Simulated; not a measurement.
# Ba₃Ta₂CdO₉: projected density of states

Ba₃Ta₂CdO₉, trigonal, space group P3̄m1 (No. 164); a = 5.952 Å and c = 7.365 Å. Computed with r²SCAN (a plane-wave cutoff of 500 eV and 6 × 6 × 4 k-points); the density of states was taken on 6 × 6 × 6 k-points. The curves are smoothed (Gaussian, σ = 0.1 eV). Zero is the top of the valence band. Much of the empty weight without a curve is what the projection leaves unassigned; part of that should be Ba 5d, which it lacks.

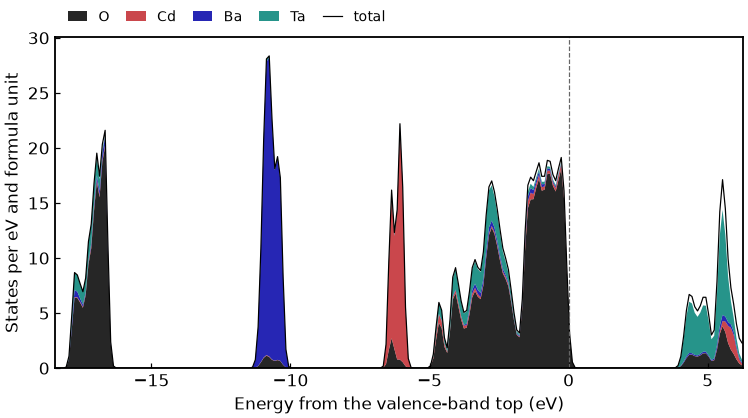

The uppermost 1 eV of the filled states is nearly all O 2p (94 %). The gap is 4.0 eV wide. The highest peak of filled states in the plot, at about −10.8 eV, is nearly all Ba 5p (95 %). Four groups of filled states stand apart in the plot, at least 1.1 eV from each other: 54 electrons per formula unit between −4.9 and 0.0 eV (O 2p leads), 10 electrons per formula unit between −6.4 and −6.0 eV (Cd 4d leads), 18 electrons per formula unit between −11.2 and −10.3 eV (Ba 5p leads) and 18 electrons per formula unit between −17.9 and −16.7 eV (O 2s leads).

With r²SCAN, a closed shell like Cd 4d comes out too close to the valence-band top. r²SCAN as a rule gives too small a gap. Spin–orbit coupling is left out; it splits the Ba 5p level in two, over 1 eV apart. Whether Ba₃Ta₂CdO₉ takes this structure at room conditions isn't tested here.

Cost of the run (SCF, states at listed k-points, bands and DOS, r2SCAN, Ba3Ta2CdO9, 15 atoms, k-mesh 6×6×4, cutoff 500 eV, dense mesh 6×6×6): 54 s of wall time on 4 threads of Intel Xeon Platinum 8259CL at 2.50GHz (Skylake/Cascade Lake), shared host.
